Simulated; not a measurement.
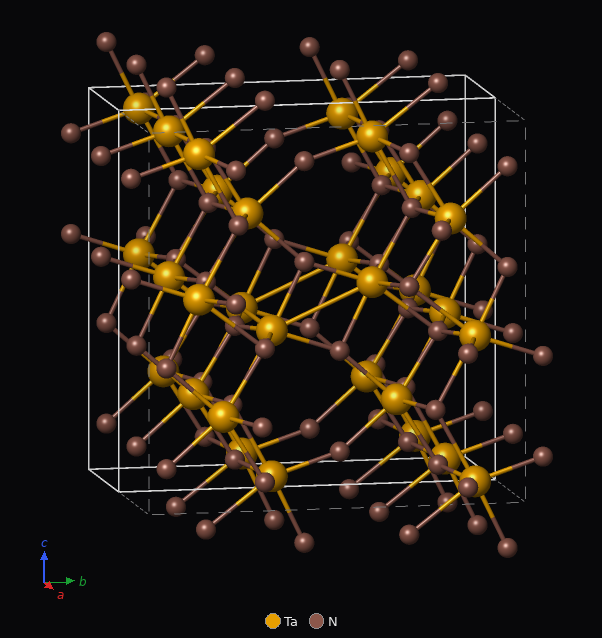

A ball-and-stick picture of a crystal structure, seen slightly off an axis. The conventional unit cell (solid box) is repeated to 2×1×1 cells. A few atoms beyond the faces are included.

Lattice: a = 3.962 Å, b = 10.412 Å, c = 10.464 Å, α = 90.00°, β = 90.00°, γ = 90.00°.

Pairs joined by sticks: N–Ta up to 2.62 Å, Ta–Ta up to 3.13 Å (cut-off distances).

The composition is Ta3N5.

State the lattice type.

Base-centred orthorhombic.

How do the bonded atoms link up through the crystal?

The bonds build a three-dimensional framework.

The cell started as a structure as deposited in the Crystallography Open Database. The cell was then strained or its atoms displaced on purpose. The atoms were relaxed in a fixed cell with DFT, PBE, plane-wave PAW, scalar-relativistic, frozen cores.

At this level of theory the cell isn't at rest (stretched, at -8 GPa), so its distances can differ from those at equilibrium, the more so the softer the solid.

The run behind this (16 atoms in its input) took 34 s of wall time on 4 threads of Intel Xeon 6975P-C (Granite Rapids), with a peak memory of 1.1 GiB. The host was shared, and the program was a development build.
